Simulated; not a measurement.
# Monte Carlo for the magnet MoOPO₄

MoOPO₄, tetragonal, space group P4/n (No. 85), a = 6.206 Å and c = 4.214 Å. Exchange couplings were computed with PBE+U (a plane-wave cutoff of 420 eV and 6 × 6 × 6 k-points), with U = 2 eV on Mo d, in the antiferromagnetic state. A classical Heisenberg model with these couplings (pairs out to 10.1 Å, 576 spins in a periodic cell) was then sampled by Monte Carlo. The order parameter is 1 when all spins follow the pattern of the state that the couplings come from.

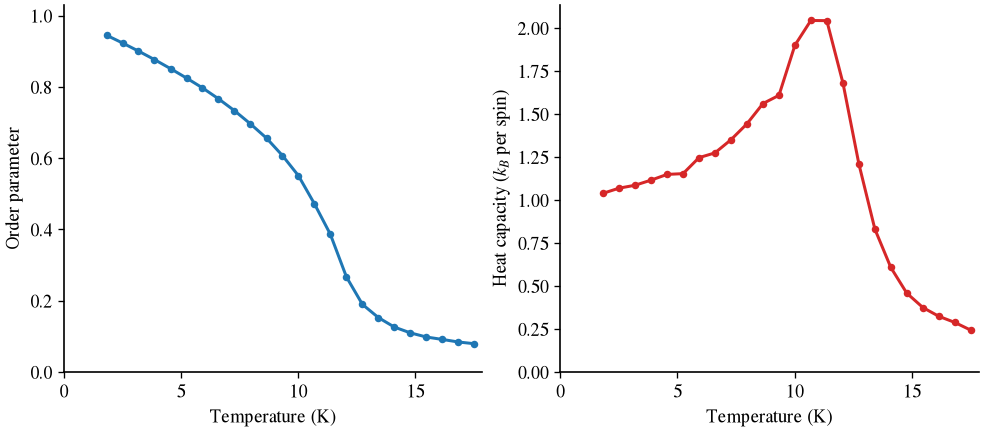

**At what temperature does the order melt in this model?** The heat capacity is highest at 11 K, and the order parameter falls through one half at 10 K.

**Mean-field theory with the same couplings gives 15 K. How far is that from the simulation, and why?** It lies 42 % above the peak. Mean-field theory leaves out fluctuations; the small cell also moves the peak down by a few per cent.

The heat capacity tends to about 1 k_B per spin at low temperature, as it must for classical spins; real, quantum spins freeze out and it goes to zero. The measured Néel temperature is about 16.1 K (arXiv:1705.06433); whether that order has the same pattern isn't checked here. The cell is a computed one from the Materials Project, not a measured one.

The run (SCF, exchange couplings and bands, from a saved state, PBE+U, spin-polarised, MoPO5, 14 atoms, k-mesh 6×6×6, cutoff 420 eV) took 18 min on 4 threads of Arm Neoverse V1, shared host. The earlier runs whose files it reads are not counted.
